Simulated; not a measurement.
**Single-point calculation of Al$_{2}$Cu**

The run: single-point calculation of Al$_{2}$Cu (Cm, 6 atoms in the cell). Method and program: DFT PBE, scalar-relativistic, plane waves, PAW, no spin polarisation.

The structure derives from an entry of the Crystallography Open Database. Figures and captions count atoms from 1; the log counts them from 0 in places.

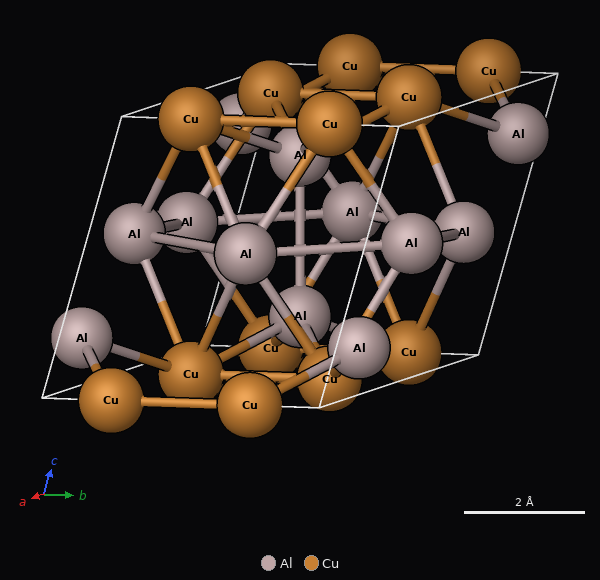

**Figure 1.** The structure as given in the input (ball-and-stick view of the cell 2 times as large as that of the calculation, set on its symmetry axes, seen slightly off an axis).

## The input
```yaml
crystal:
  lattice:
    - [0.0, 0.0, 4.877]
    - [-3.0335, 3.0335, 2.4385]
    - [-3.0335, -3.0335, 2.4385]
  atoms:
    - { symbol: Al, position: [0.1581, 0.5247239163, 0.1590760837] }
    - { symbol: Al, position: [0.3419, 0.8162, 0.5] }
    - { symbol: Al, position: [0.8419, 0.5, 0.8162] }
    - { symbol: Al, position: [0.6581, 0.1838, 0.5] }
    - { symbol: Cu, position: [0.25, 0.0, 0.0] }
    - { symbol: Cu, position: [0.75, 0.0, 0.0] }
basis:
  ecutwfc: 500
  fft_grid_basis: typed
kpoints:
  mp_grid: { grid: [10, 10, 10] }
hamiltonian:
  xc: pbe
  pseudopotentials: { kind: paw }
scf:
  occupations: { method: gaussian, width: 0.05 }
output:
  forces: true
  stress: true
  eigenvalues: true
  bader: true
  write_density: true
  volumetric_format: npy
```

Hardware: 2 threads of Arm Neoverse N1, 98 GiB of memory available, shared host.

Command:
```bash
dft run input.yaml --threads 2 --pin off --max-ram 4096MiB --backend cpu --events-out ev --progress --plain --runs-dir out
```

## What the program printed
```
Engine: dft, aarch64-unknown-linux-gnu
Pseudopotentials: kind: paw
Pseudopotential: Al, paw, valence charge 3, recommended cutoff 420 eV (normal), Al.paw
Pseudopotential: Cu, paw, valence charge 19, recommended cutoff 420 eV (normal), Cu.paw
Functional definition: PBE
  parameter kappa = 0.804
  parameter beta = 0.06672455060314922
  exchange = pbe_x(kappa = kappa, mu = beta*pi^2/3)
  correlation = pbe_c(beta = beta)
Crystal: 6 atoms, lattice volume = 89.758 Å³
Basis set: ecut = 500 eV, 2233 PW (Γ), exchange–correlation on 72×72×72 points (8 copies of the dense FFT grid, shifted against one another)
Bands: 31, of which v1, the nominal top of the filled ones, is band 25 counted from 1 (24 counted from 0)
Symmetry: 2 space group operations
Space group: Cm (ITA 8), of the structure as read, at distance tolerance 4.5e-5 Å
k-points: 282 of 1000 (time reversal used)
Non-local potential: Al, projectors of the file, l = 0: 2, l = 1: 2, l = 2: 1
Non-local potential: Cu, projectors of the file, l = 0: 3, l = 1: 2, l = 2: 3, l = 3: 1
PAW form: soft (Blöchl's): semilocal exchange-correlation on the pseudo side does not see the compensation charge
PAW one-centre angular grid: Al, 110 points (default); XC on 64 Gauss nodes
PAW one-centre angular grid: Cu, 590 points (default); XC on 64 Gauss nodes
Initial density: superposition of atomic densities (neutral atoms: chi_scale 0, normalization atom), corrected by the library's trained network
Initial wavefunctions: pseudopotential atomic-orbital guess
Functional: x = pbe(κ = 0.804, μ = 0.2195149727645171), c = pbe(β = 0.06672455060314922)
SCF iter   1: F=—  HF=-15401.286461 eV  |F-HF|=—  |Δ(HF+E_count)|=         —  Δρ=4.66e-3  dr2=1.64e-2  ethr=1.77e-3  ⟨swp⟩=8.0  Hψ=44198  notcnv=0  defer=29
preconditioner: auto → Kerker (q_TF=auto, 2.475 Å⁻¹)  [metal: Δε(μ)=0.003 eV  Ē_g=7.128 eV  σ=0.050 eV  W_gap=0.03  n_scr=16 (ndim 8)  ℏωp=22.9 eV  f_vac=0.000  D(μ)=1.82/eV (n_scr^D=12)]
SCF iter   2: F=—  HF=-15401.285747 eV  |F-HF|=—  |Δ(HF+E_count)|=   7.14e-4  Δρ=1.06e-3  dr2=1.28e-3  ethr=3.28e-5  ⟨swp⟩=2.7  Hψ=16022  notcnv=0  defer=178
SCF iter   3: F=—  HF=-15401.285385 eV  |F-HF|=—  |Δ(HF+E_count)|=   3.62e-4  Δρ=9.51e-4  dr2=1.23e-3  ethr=2.57e-6  ⟨swp⟩=2.2  Hψ=13239  notcnv=0  defer=178
SCF iter   4: F=—  HF=-15401.285225 eV  |F-HF|=—  |Δ(HF+E_count)|=   1.60e-4  Δρ=1.81e-4  dr2=7.78e-5  ethr=2.46e-6  ⟨swp⟩=2.3  Hψ=11937  notcnv=0  defer=178
SCF iter   5: F=—  HF=-15401.285212 eV  |F-HF|=—  |Δ(HF+E_count)|=   1.30e-5  Δρ=1.86e-4  dr2=1.92e-5  ethr=1.56e-7  ⟨swp⟩=2.0  Hψ=12461  notcnv=0  defer=178
SCF iter   6: F=—  HF=-15401.285208 eV  |F-HF|=—  |Δ(HF+E_count)|=   4.02e-6  Δρ=1.59e-5  dr2=2.60e-7  ethr=3.84e-8  ⟨swp⟩=2.0  Hψ=11142  notcnv=0  defer=178
SCF iter   7: F=-15401.285208 eV  HF=-15401.285208 eV  |F-HF|=3.38e-9  |Δ(HF+E_count)|=   4.29e-8  Δρ=3.68e-6  dr2=1.25e-8  ethr=2.00e-10  ⟨swp⟩=7.8  Hψ=37548  notcnv=0
SCF 1 converged in 7 iterations: F = -15401.285208 eV  dr2 = 1.25e-8
  greatest PAW one-centre occupation: 1.000 electrons in one spin orbital (limit 2), on the Cu atom at site 5 (counted from 0), in its partial waves of l = 0
SCF converged after 7 iterations
Free energy (F): -15401.285208 eV
Harris-Foulkes:  -15401.285208 eV  (|F-HF|=3.38e-9)
Internal energy: -15401.282849 eV  (E = F + TS)
E sigma→0 (E₀):  -15401.284029 eV
Entropy (-TS):   -0.002359 eV (-0.393 meV/atom)
Fermi energy:    10.292166 eV
--- Per-component energies (eV) ---
  E_band       = -933.837133
  E_kinetic    = 690.800007
  E_local      = -12465.343050  (includes V_loc(G=0)·N_el)
  E_nonlocal   = 810.191336
  E_hartree    = 5641.348924
  E_xc         = -340.001707
  E_vxc        = -349.670671  (∫ρ·V_xc dr)
  E_paw        = -5186.236375  (= ΣΔE_a)
  E_vpaw       = -902.506030  (= ΣTr[D̂ρ^β])
  E_aug_tail   = 0.000299  (compensation charges beyond the density's cutoff)
  E_ewald      = -4552.042284
  E_smearing   = -0.002359  (= −TS)
  E_closure    = -0.000000  (closes the sum)
  Σ components = -15401.285208   (vs F -15401.285208, Δ=0.00e0)
--- Forces (eV/Å), atoms counted from 1 ---
  atom   1  Al     0.20740868    -0.81880877     0.00000000
  atom   2  Al     0.01150966     0.08707225     0.00000000
  atom   3  Al     0.15392738     0.16517396     0.00000000
  atom   4  Al     0.00355784     0.03396285     0.00000000
  atom   5  Cu    -0.18821120     0.26630536     0.18212927
  atom   6  Cu    -0.18821120     0.26630536    -0.18212927
  max |Σ_I F_I| component: 1.88e-5 eV/Å
--- Stress (GPa, compression-positive) ---
       -0.926975      -0.681929       0.000000
       -0.681929       0.406067       0.000000
        0.000000       0.000000       0.747902
  P = ⅓ Tr σ = 0.0757 GPa (0.757 kbar)
--- Band table (eV; the first three rows and the last of 282) ---
  k-point 0: bands = ["-103.4012", "-103.3924", "-60.7902", "-60.7788", "-60.7640", "-60.7580", "-60.7548", "-60.6663", "-0.4345", "4.9764", "5.1641", "5.2408", "5.2483", "6.1399", "6.2815", "6.5658", "6.8685", "7.1120", "7.1442", "7.2901", "7.4364", "8.4071", "8.9049", "8.9558", "9.1792", "9.5090", "9.9973", "10.5226", "11.6788", "11.8008", "11.9122"]
  k-point 1: bands = ["-103.4012", "-103.3924", "-60.7902", "-60.7788", "-60.7640", "-60.7580", "-60.7548", "-60.6663", "-0.3533", "4.8525", "5.1523", "5.2072", "5.2682", "6.0943", "6.2943", "6.5409", "6.7518", "6.7840", "7.1119", "7.1436", "7.4807", "8.6694", "8.7032", "8.8438", "9.2635", "9.7328", "10.2075", "10.9089", "11.9231", "12.0886", "12.1061"]
  k-point 2: bands = ["-103.4012", "-103.3924", "-60.7902", "-60.7788", "-60.7640", "-60.7580", "-60.7548", "-60.6663", "-0.1107", "4.2639", "5.1075", "5.2198", "5.3371", "5.9977", "6.2536", "6.3289", "6.4114", "6.6735", "7.1114", "7.1421", "7.7675", "8.2633", "8.3020", "8.9670", "9.4319", "9.6273", "11.4385", "11.7437", "12.5302", "12.6175", "12.8114"]
  k-point 281: bands = ["-103.3968", "-103.3968", "-60.7837", "-60.7836", "-60.7592", "-60.7591", "-60.7134", "-60.7131", "2.0944", "2.8376", "3.5822", "4.2060", "5.9541", "6.0279", "6.0652", "6.1377", "6.1987", "6.2311", "6.3300", "6.3725", "6.6866", "6.8225", "9.1979", "9.7944", "9.9390", "11.0302", "12.5310", "13.6093", "13.7507", "14.4229", "15.0169"]
--- Bader charges: 6 sites ---
  site symbol  charge [e]  shift [e]
     0     Al      0.9072     0.0016
     1     Al      0.8116     0.0014
     2     Al      0.8063     0.0014
     3     Al      0.8016     0.0016
     4     Cu     -1.6635     0.0030
     5     Cu     -1.6632     0.0030
  estimated error of the sums over rays = 5.7e-4 e
```

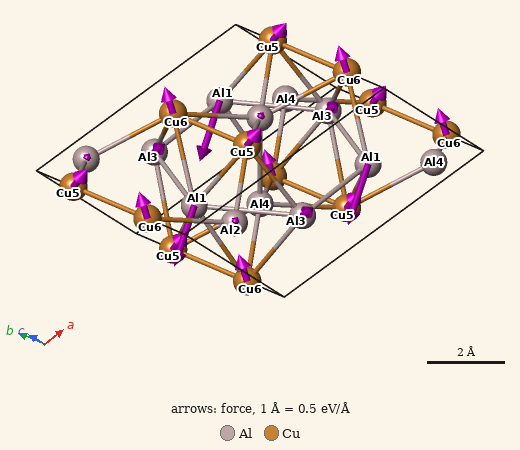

**Figure 2.** Forces on the atoms as pink arrows (ball-and-stick view of the cell 2 times as large as that of the calculation, set on its symmetry axes, seen at an oblique angle; atoms are numbered from 1 in the order of the input); the smallest are left out. The largest act on Al1 (0.84 eV/Å); Cu5, Cu6 (0.37 eV/Å). The geometry is not a stationary point of this energy.

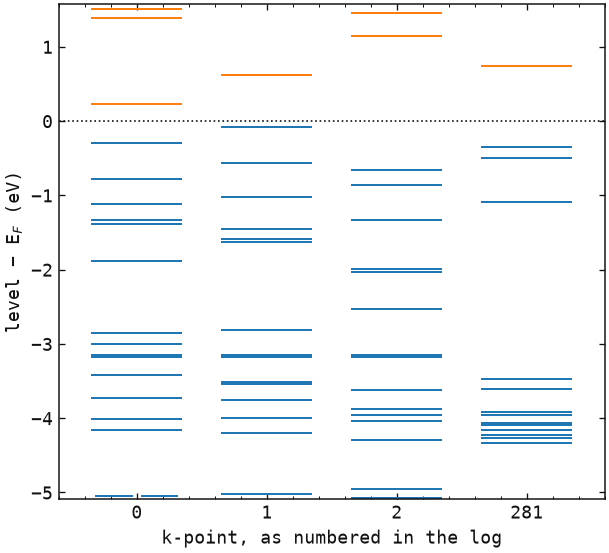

**Figure 3.** Kohn–Sham levels near the Fermi level (dotted) at the few k-points that the log prints; levels within 0.02 eV of each other stand side by side. The system is metallic on the full mesh.

## Summary

```csv
quantity,value
outcome,converged
space group (tolerance 0.01 Å),Cm (8)
electrons treated,50
free energy,−15401.2852 eV
Fermi energy,10.292 eV
gap on the k-point mesh,none (metallic)
pressure,0.08 GPa
largest force (length of the vector),0.845 eV/Å
wall time,2.2 min (CPU time 4.3 min)
peak memory,0.89 GiB
```
